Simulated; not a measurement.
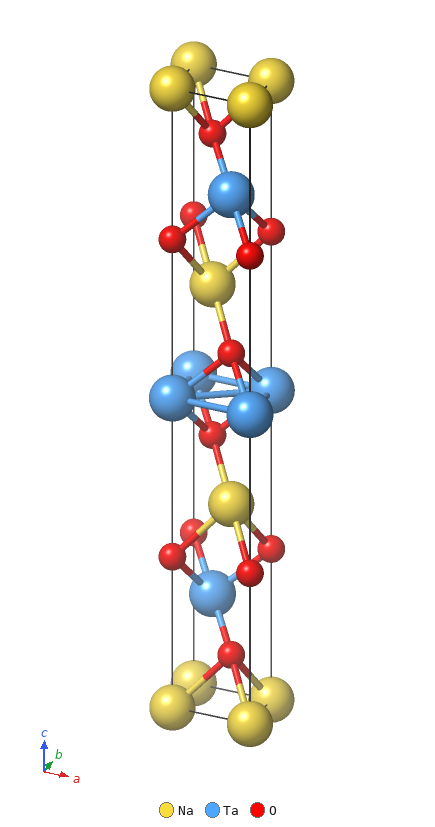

The image is a ball-and-stick drawing of a crystal, viewed slightly off an axis. Thin lines show the conventional unit cell, with boundary atoms drawn in all their periodic places. Cell: a = 2.94 Å, b = 2.94 Å, c = 17.96 Å, α = 90.00°, β = 90.00°, γ = 120.00°.

The structure comes from a structure type filled with these elements by a generator (whether the compound takes this form wasn't checked). Earlier steps of the study may have refined or changed the cell and positions. It went into a calculation with the program.

### What is this?

The material is NaTaO$_{2}$. The lattice is rhombohedral (trigonal R) and the space group R-3m (No. 166). The cell comprises 3 formula units: 3 Na, 3 Ta, 6 O. About every Na there are six O in a distorted octahedral arrangement at about 2.3 Å. Ta is coordinated by six Ta and six O (about 2.9 Å to Ta, 2.2 Å to O). Around each O lie three Ta and three Na in a distorted octahedral arrangement (about 2.2 Å to Ta, 2.3 Å to Na). With all bonds counted the structure is a three-dimensional framework. Leaving out the bonds to Na, what remains is TaO2 layers parallel to (001).

Method used: DFT PBE, scalar-relativistic, plane waves, PAW. It ran with wavefunction cutoff 420 eV, k-points about 0.14 Å⁻¹ apart, Gaussian smearing of 0.1 eV, no spin polarisation.

### How large a gap does the method give, if there is one?

A metal: bands cross the Fermi level.

### Predict the Bader charges.

Na +0.85 e; Ta +1.86 e; O -1.35 e.

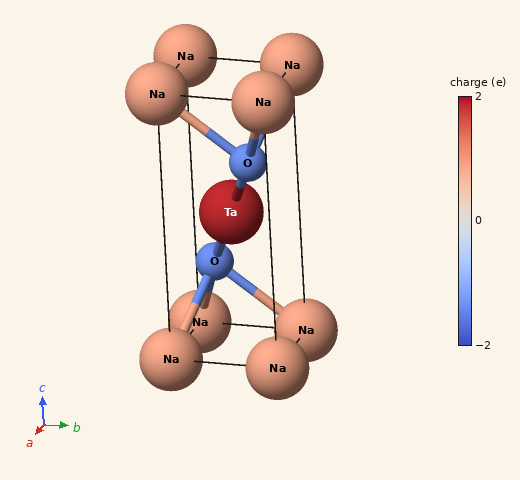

The atoms coloured by those charges. The run's cell of 4 atoms is drawn in a reduced setting, so axes and origin can differ from the first picture.

### Is this the optimised geometry for these settings?

Yes. All forces vanish to within 0.01 eV/Å. The pressure is 0.0 GPa, close to zero.

The PBE single point behind this (4 atoms in its input) took 2 min (wall time) on one thread of AMD EPYC 7R43 (Zen 3), with a peak memory of 1 GiB. The command was `dft run input.yaml --threads 1 --pin off --max-ram 2560MiB --backend cpu --events-out ev --progress --plain --runs-dir out`. The host was shared, so the time is rough. The program was a development build.
